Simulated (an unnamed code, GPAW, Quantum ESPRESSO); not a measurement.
# Bands by layer and vacuum level of monolayer H-WTe2, part 3 of 8

How far below the vacuum do the levels of monolayer H-WTe2 lie, and where along the normal do they sit?

unnamed code, Quantum ESPRESSO 7.5 and GPAW 26.7.0; DFT, LDA, plane-wave PAW, default files, scalar-relativistic (the session's first sound run).

So far, gap on the k-mesh (eV): step 2 (the crystal that the slab is cut from) 1.01.

## Step 5: With spin–orbit coupling

This step: DFT, LDA, plane-wave PAW, default files, with spin-orbit coupling (unnamed code).

Spin–orbit coupling splits and shifts levels of heavy atoms, so the bands are solved again with spinors.

File input.yaml:

```yaml
crystal:
  lattice:
    - [3.5605951588, 3.0e-10, 0.0]
    - [-1.7802975797, 3.08356586, 0.0]
    - [0.0, 0.0, 18.586573576]
  atoms:
    - { symbol: Te, position: [0.3333333333, 0.6666666667, 0.5945930956] }
    - { symbol: W, position: [0.0, 0.0, 0.5] }
    - { symbol: Te, position: [0.3333333333, 0.6666666667, 0.4054069044] }
kpoints:
  mp_grid: { grid: [12, 12, 1] }
  band_path:
    path:
      - [0.3333333333333, 0.3333333333333, 0.0]
      - [0.0, 0.0, 0.0]
      - [0.5, 0.0, 0.0]
      - [0.3333333333333, 0.3333333333333, 0.0]
    npoints: 20
scf:
  occupations: { method: fermi_dirac, width: 0.02 }
  n_extra_bands: 16
hamiltonian:
  xc: lda
  pseudopotentials: { kind: paw_fr }
output:
  forces: true
  write_potential: true
  volumetric_format: []
  fatbands: true
magnetization:
  noncollinear: true
  spin_orbit: true
```

On the command line:

```console
$ dft run input.yaml --threads 4 --pin off --max-ram 12288MiB --backend cpu --events-out ev --progress --plain --runs-dir out
```

Numbers of over 12 decimals in the logs are rounded to 6 here.

The log of the run:

```text
[...]
non-collinear run that drives no moment, with spin-orbit: no starting moment large enough to seed its density (crystal.atoms[].spin), no starting occupations that ask for one, no magnetisation constraint and no magnetic field, so the semilocal B_xc is pinned to zero
Crystal: 3 atoms, lattice volume = 204.068 Å³
Basis set: ecut = 420 eV, 3945 PW (Γ)
Bands: 62, of which v1, the nominal top of the filled ones, is band 46 counted from 1 (45 counted from 0)
Symmetry: 12 space group operations + 12 with time reversal
[...]
k-points: 19 of 144 (time reversal used)
Projection manifold: j_resolved (fully-relativistic pseudo-atomic orbitals)
[...]
SCF iter   1: F=—  HF=-23813.636084 eV  |F-HF|=—  |Δ(HF+E_count)|=         —  Δρ=1.82e-2  dr2=2.45e0  dr2_m=0.00e0 (ungated)  ethr=3.10e-3  |M|=0.00e0 ∫|m|=0.00e0 μB  |m|>n=0.0e0 m-floor=0.0e0 τ_xc=0.0e0  β_m=0.30  ⟨swp⟩=10.7  Hψ=6841  notcnv=0  defer=42
[...]
spin=Noncollinear: Resta preconditioning applied to the charge; magnetization (m_x, m_y, m_z) channels mix plain (no charge-response kernel on spin).
SCF iter   2: F=—  HF=-23813.274447 eV  |F-HF|=—  |Δ(HF+E_count)|=   3.62e-1  Δρ=1.29e-2  dr2=3.51e-1  dr2_m=0.00e0 (ungated)  ethr=3.10e-3  |M|=0.00e0 ∫|m|=0.00e0 μB  |m|>n=0.0e0 m-floor=0.0e0 τ_xc=0.0e0  β_m=0.34  ⟨swp⟩=2.7  Hψ=1586  notcnv=0  defer=182
[...]
SCF iter   9: F=-23813.154801 eV  HF=-23813.154801 eV  |F-HF|=4.04e-8  |Δ(HF+E_count)|=   1.13e-7  Δρ=1.62e-6  dr2=4.59e-8  dr2_m=0.00e0 (ungated)  ethr=2.17e-10  |M|=0.00e0 ∫|m|=0.00e0 μB  |m|>n=0.0e0 m-floor=0.0e0 τ_xc=0.0e0  ⟨swp⟩=21.5  Hψ=10651  notcnv=0
SCF 1 converged in 9 iterations: F = -23813.154801 eV  dr2 = 4.59e-8
[...]
SCF converged after 9 iterations
Magnetization: |M| = 0.0000 μB,  M = (+0.0000, +0.0000, +0.0000) μB
Absolute magnetization: 0.0000 μB (∫|m|)
  site 0: m = (+0.0000, +0.0000, +0.0000) μB, |m| = 0.0000 μB  (R = 1.12 Å)
  site 1: m = (+0.0000, +0.0000, +0.0000) μB, |m| = 0.0000 μB  (R = 1.12 Å)
  site 2: m = (+0.0000, +0.0000, +0.0000) μB, |m| = 0.0000 μB  (R = 1.12 Å)
Free energy (F): -23813.154801 eV
[...]
Internal energy: -23813.154801 eV  (E = F + TS)
E sigma→0 (E₀):  -23813.154801 eV
Fermi energy:    1.977379 eV
[...]
--- Forces (eV/Å), atoms counted from 1 ---
  atom   1  Te     0.00000000    -0.00000000     0.13369536
  atom   2  W      0.00000000     0.00000000     0.00000000
  atom   3  Te     0.00000000    -0.00000000    -0.13369536
  max |Σ_I F_I| component: 6.25e-17 eV/Å
--- Band table (eV; the first three rows and the last of 19) ---
  k-point 0: bands = [... 42 lower, 0.6148, 0.6148, 1.1657, 1.1657, 4.1242, 4.1242, 4.5836, 4.5836, ... 12 higher]
  k-point 1: bands = [... 42 lower, 0.5774, 0.5774, 1.1350, 1.1350, 3.9982, 3.9982, 4.2008, 4.2008, ... 12 higher]
  k-point 2: bands = [... 42 lower, 0.4783, 0.4783, 0.9746, 0.9746, 3.4888, 3.4888, 3.7549, 3.7549, ... 12 higher]
  k-point 18: bands = [... 42 lower, -0.4118, -0.3379, 1.1603, 1.6595, 2.2979, 2.3372, 3.6900, 3.6950, ... 12 higher]
```

The job ended after 45 s (4 threads of Intel Xeon Platinum 8488C (Sapphire Rapids), shared host; peak memory 1.4 GiB; 2.9 min of CPU time).

This step gave:

- free energy: -23813.1548 eV
- Fermi energy: 1.977 eV
- gap on the k-mesh: 0.6384 eV
- gap on the path: 0.6384 eV
- least direct gap on the path: 0.6384 eV
- valence top on path: 0 eV
- ionisation potential, upper face: 4.777 eV
- upper vacuum level less the lowest empty level (Kohn–Sham affinity): 4.139 eV
- ionisation potential, lower face: 4.777 eV

Electronic bands along the path, in eV, zero at the valence-band maximum; v1 is the highest filled band, c1 the lowest empty one:

```tsv
point	v4	v3	v2	v1	c1	c2	c3	c4
K	-2.07	-2.00	-0.50	0.00	0.64	0.68	2.03	2.04
Γ	-1.04	-1.04	-0.49	-0.49	2.46	2.46	2.92	2.92
M	-1.22	-1.22	-0.76	-0.76	1.30	1.30	1.81	1.81
K	-2.07	-2.00	-0.50	0.00	0.64	0.68	2.03	2.04
```

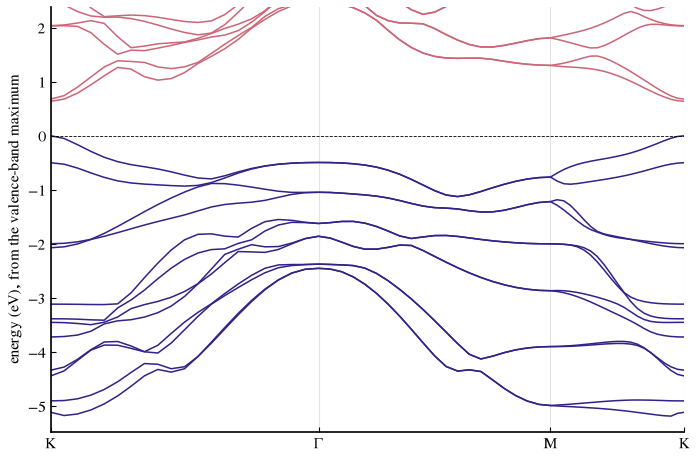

Electronic bands along the path; lines of filled and empty bands in two colours.

The two runs compared:

```tsv
quantity	this run	base run	difference
ionisation potential, upper face (eV)	4.7771	5.0794	-0.302
upper vacuum level less the lowest empty level (Kohn–Sham affinity) (eV)	4.1387	4.1315	0.00720
gap on the k-mesh (eV)	0.63842	0.94793	-0.310
```

One result that differs is the gap on the k-mesh, 0.638 eV against 0.948 eV.

## Step 6: With PBEsol

This step: DFT, PBEsol, plane-wave PAW, default files, scalar-relativistic (unnamed code).

The run is repeated with PBEsol on the same cell, to see how much the levels hang on the functional.

File input.yaml:

```yaml
crystal:
  lattice:
    - [3.5605951588, 3.0e-10, 0.0]
    - [-1.7802975797, 3.08356586, 0.0]
    - [0.0, 0.0, 18.586573576]
  atoms:
    - { symbol: Te, position: [0.3333333333, 0.6666666667, 0.5945930956] }
    - { symbol: W, position: [0.0, 0.0, 0.5] }
    - { symbol: Te, position: [0.3333333333, 0.6666666667, 0.4054069044] }
kpoints:
  mp_grid: { grid: [12, 12, 1] }
scf:
  occupations: { method: fermi_dirac, width: 0.02 }
  n_extra_bands: 8
hamiltonian:
  xc: pbesol
  pseudopotentials: { kind: paw }
output:
  forces: true
  write_potential: true
  volumetric_format: []
  eigenstates:
    kpoints:
      - [0.33333333, 0.33333333, 0.0]
      - [0.31666667, 0.31666667, 0.0]
      - [0.3, 0.3, 0.0]
      - [0.28333333, 0.28333333, 0.0]
      - [0.26666667, 0.26666667, 0.0]
      - [0.25, 0.25, 0.0]
      # [... 40 more points ...]
      - [0.36666667, 0.26666667, 0.0]
      - [0.35, 0.3, 0.0]
    e_range: [-8.0, 6.0]
    unfold:
      supercell_matrix: [[1, 0, 0], [0, 1, 0], [0, 0, 1]]
      layers:
        axis: 3
        edges: [0.190198, 0.429055, 0.467719, 0.532281, 0.570944, 0.809802]
```

The log of the run:

```text
[...]
Crystal: 3 atoms, lattice volume = 204.068 Å³
Basis set: ecut = 420 eV, 3945 PW (Γ), exchange–correlation on 48×48×250 points (8 copies of the dense FFT grid, shifted against one another)
Bands: 31, of which v1, the nominal top of the filled ones, is band 23 counted from 1 (22 counted from 0)
Symmetry: 12 space group operations
[...]
k-points: 19 of 144 (time reversal used)
[...]
SCF iter   1: F=—  HF=-24059.740140 eV  |F-HF|=—  |Δ(HF+E_count)|=         —  Δρ=3.03e-3  dr2=1.32e-2  ethr=1.77e-3  ⟨swp⟩=10.2  Hψ=3151  notcnv=0
[...]
SCF iter   7: F=-24059.744391 eV  HF=-24059.744391 eV  |F-HF|=7.56e-9  |Δ(HF+E_count)|=   1.22e-6  Δρ=3.07e-6  dr2=3.05e-8  ethr=2.17e-10  ⟨swp⟩=17.9  Hψ=5123  notcnv=0
SCF 1 converged in 7 iterations: F = -24059.744391 eV  dr2 = 3.05e-8
[...]
SCF converged after 7 iterations
Free energy (F): -24059.744391 eV
[...]
Internal energy: -24059.744391 eV  (E = F + TS)
E sigma→0 (E₀):  -24059.744391 eV
Fermi energy:    2.034472 eV
[...]
--- Forces (eV/Å), atoms counted from 1 ---
  atom   1  Te     0.00000000    -0.00000000     0.40979866
  atom   2  W      0.00000000     0.00000000     0.00000000
  atom   3  Te     0.00000000    -0.00000000    -0.40979866
  max |Σ_I F_I| component: 5.09e-17 eV/Å
--- Band table (eV; the first three rows and the last of 19) ---
  k-point 0: bands = [... 19 lower, -0.1821, 0.5481, 0.5481, 1.2155, 4.6817, 4.6817, 5.0271, 5.0271, ... 4 higher]
  k-point 1: bands = [... 19 lower, -0.3577, 0.4025, 0.6497, 1.1911, 4.3422, 4.4633, 4.8134, 4.8202, ... 4 higher]
  k-point 2: bands = [... 19 lower, -0.1224, 0.0522, 0.6177, 1.0520, 3.6994, 3.9602, 4.3518, 5.1092, ... 4 higher]
  k-point 18: bands = [... 19 lower, -1.6544, -1.5429, -0.1697, 1.5579, 2.5111, 3.8592, 4.4913, 6.0647, ... 4 higher]
```

Run time: 6.6 s. Hardware: 4 threads; peak memory 0.59 GiB; 25 s of CPU time.

This step gave:

```yaml
free_energy: -24059.7444 eV
fermi_energy: 2.034 eV
gap_on_the_k_mesh: 0.9532 eV
ionisation_potential_upper_face: 4.880 eV
upper_vacuum_level_less_the_lowest_empty_level_kohn_sham_affinity: 3.926 eV
ionisation_potential_lower_face: 4.880 eV
```

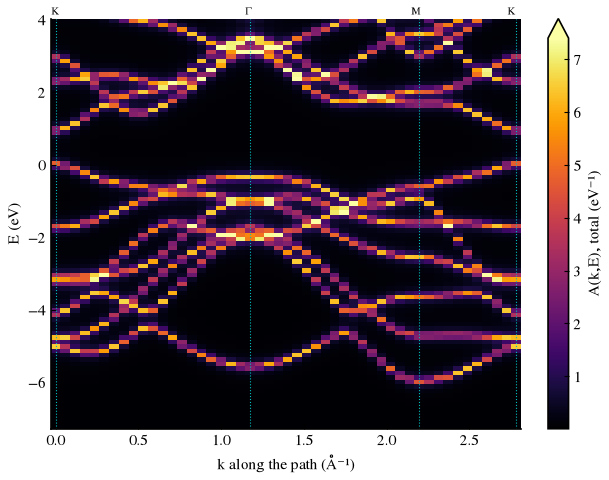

A(k,E), total over k along the path and E. Zero: valence-band maximum.

Peaks of A(k,E) at the labelled points: for each region the eleven nearest the zero at most, each over 6 % of that point's highest, and the highest may be left out; weight and spread sum the levels within three half widths or 0.3 eV, so near peaks share levels. Peaks of the spectral function, the first 40 of 76 rows:

```tsv
point	weight on	E (eV)	A (1/eV)	weight near the peak	rms spread of levels (eV)
K	total	-4.78	6.614	2	0.121
K	total	-4.1	6.461	1	0
K	total	-3.2	7.437	2	0.056
K	total	-3.1	7.497	2	0.056
K	total	-1.72	6.355	1	0
K	total	0	6.372	1	0
K	total	0.96	6.376	1	0
K	total	2.3	6.371	1	0
K	total	2.94	6.403	1	0
K	top	-4.78	1.633	0.528	0.12
K	top	-4.1	1.73	0.268	0
K	top	-3.2	2.032	0.635	0.055
K	top	-3.1	2.721	0.635	0.055
K	top	-1.72	1.656	0.261	0
K	top	0	0.609	0.095	0
K	top	2.3	1.545	0.244	0
K	top	2.94	0.605	0.093	0
K	middle	-4.78	1.014	0.238	0.115
K	middle	-4.1	1.188	0.184	0
K	middle	-3.2	2.243	0.388	0.031
K	middle	-1.72	1.325	0.208	0
K	middle	0	4.283	0.673	0
K	middle	0.96	4.244	0.667	0
K	middle	2.3	2.045	0.318	0
K	middle	2.94	4.118	0.646	0
Γ	total	-5.56	6.354	1	0
Γ	total	-2	12.89	3	0.122
Γ	total	-1.74	6.879	3	0.122
Γ	total	-1	12.64	2	0
Γ	total	-0.34	6.462	1	0
Γ	total	3.12	12.75	2	0
Γ	total	3.48	12.77	2	0
Γ	top	-5.56	1.511	0.238	0
Γ	top	-2	1.089	0.481	0.122
Γ	top	-1.74	2.078	0.481	0.122
Γ	top	-1	1.53	0.241	0
Γ	top	-0.34	1.108	0.172	0
Γ	top	3.12	3.764	0.59	0
Γ	top	3.48	4.024	0.631	0
Γ	middle	-5.56	2.427	0.382	0
```

From the valence-band maximum. Planar mean, electrostatic potential against z:

```tsv
z (Å)	planar mean, electrostatic potential (eV)
0	4.88
1	4.88
2	4.88
3	4.88
4	4.88
5	4.82
6	3.98
7	-3.01
8	-3.73
9	-11.5
10	-6.48
11	0.277
12	0.104
13	4.60
14	4.86
15	4.88
16	4.88
17	4.88
18	4.88
```

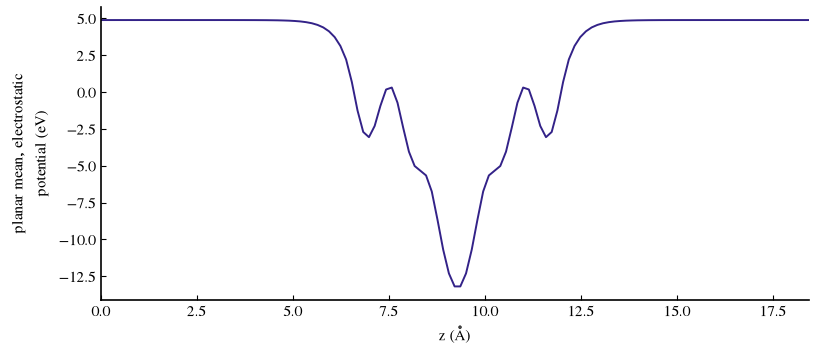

Planar mean, electrostatic potential, plotted against z.

Levels are drawn here with a half width of 0.05 eV, so heights of A(k,E) don't compare between steps with other widths.

Side by side:

```tsv
quantity	this run	base run	difference
ionisation potential, upper face (eV)	4.8796	5.0794	-0.200
upper vacuum level less the lowest empty level (Kohn–Sham affinity) (eV)	3.9265	4.1315	-0.205
gap on the k-mesh (eV)	0.95317	0.94793	0.00524
```

One result that differs is the upper vacuum level less the lowest empty level (Kohn–Sham affinity), 3.93 eV against 4.13 eV.

(Part 3 of 8 ends here.)

[Logs are printed without paths, hosts, clocks, repeated set-up lines and the standing remarks that a program may print on its own settings, such as how far it seeks lower states.]

[Hosts, paths, dates, database ids (printed as entryN), source tags and the programs' standing remarks are cut or masked in the printed files.]

[Maps of the electrostatic potential energy from the unnamed code leave out the sawtooth potential of an applied field or a dipole correction, so their vacuum need not be flat; work functions include it.]
